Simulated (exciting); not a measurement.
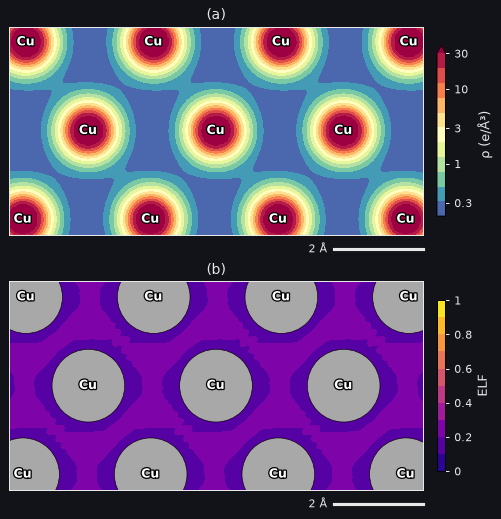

Figure 1: Cu. (a) electron density; (b) electron localisation function on the (110) plane of the standardised cell. Grey discs cover the atomic cores in the ELF map.

Space group P-1; a structure from a database of computed crystals, not necessarily the ambient phase.

The calculation used exciting sodium, Kohn-Sham DFT of a periodic cell, AM05, all-electron LAPW+lo, shipped species files.

Input file:

```
<input>
  <title>Cu</title>
  <structure speciespath="./" tshift="false" cartesian="true">
    <crystal scale="4.6848849126">
      <basevect>-0.586489300541 0.590654032508 0.554218471573</basevect>
      <basevect>0.584362566248 -0.592136287807 0.553542747801</basevect>
      <basevect>0.574859620118 0.580506607384 -0.555772586632</basevect>
    </crystal>
    <species speciesfile="Cu.xml" rmt="2">
      <atom coord="0.000000000000 0.000000000000 0.000000000000"/>
    </species>
  </structure>
  <groundstate do="fromscratch" ngridk="13 13 13" rgkmax="8" gmaxvr="14" lmaxapw="10" lmaxmat="10" lmaxvr="8" stype="Fermi Dirac" swidth="0.00099958" nempty="12" ValenceRelativity="iora*" epsengy="1e-05" epspot="1e-05" maxscl="60" outputlevel="normal">
    <libxc exchange="XC_GGA_X_AM05" correlation="XC_GGA_C_AM05"/>
  </groundstate>
  <properties>
    <bandstructure>
      <plot1d>
        <path steps="80">
          <point coord="0.5 0 0" label="X"/>
          <point coord="0 0 0" label="G"/>
          <point coord="-0.5 0.5 0" label="Y" breakafter="true"/>
          <point coord="0 0.5 0" label="L"/>
          <point coord="0 0 0" label="G"/>
          <point coord="0 -0.5 0.5" label="Z" breakafter="true"/>
          <point coord="0.5 -0.5 0.5" label="N"/>
          <point coord="0 0 0" label="G"/>
          <point coord="-0.5 0 0.5" label="M" breakafter="true"/>
          <point coord="0 0 0.5" label="R"/>
          <point coord="0 0 0" label="G"/>
        </path>
      </plot1d>
    </bandstructure>
    <chargedensityplot>
      <plot3d>
        <box grid="13 13 13">
          <origin coord="0 0 0"/>
          <point coord="1 0 0"/>
          <point coord="0 1 0"/>
          <point coord="0 0 1"/>
        </box>
      </plot3d>
    </chargedensityplot>
    <elfplot>
      <plot3d>
        <box grid="13 13 13">
          <origin coord="0 0 0"/>
          <point coord="1 0 0"/>
          <point coord="0 1 0"/>
          <point coord="0 0 1"/>
        </box>
      </plot3d>
    </elfplot>
    <exccplot>
      <plot3d>
        <box grid="13 13 13">
          <origin coord="0 0 0"/>
          <point coord="1 0 0"/>
          <point coord="0 1 0"/>
          <point coord="0 0 1"/>
        </box>
      </plot3d>
    </exccplot>
  </properties>
</input>
```

Launched as:

```sh
OMP_NUM_THREADS=1 exciting_smp
```

Below, planes, directions and counts refer to the standardised cell (a = 4.04 Å, b = 2.75 Å, c = 2.87 Å, α = 90.22°, β = 134.13°, γ = 89.74°).

**What do the fields say about this system?**

- The plane passes through Cu nuclei.
- Cu–Cu (2.44 Å): the density is about 0.32 e/Å³ at the midpoint; the ELF is about 0.20 at the midpoint (no shared electron pair shows on this line).
- Cu–Cu (2.48 Å): ρ at the midpoint is about 0.3 e/Å³; the ELF is about 0.20 at the midpoint; no shared electron pair shows on this line.
- Between the atoms the lowest density in this plane is 0.2 e/Å³.

Time and hardware: the AM05 band structure behind this took 2.2 min of wall time on one thread of AMD EPYC 9R45 (Zen 5). The host was shared with other jobs, which can slow a run.
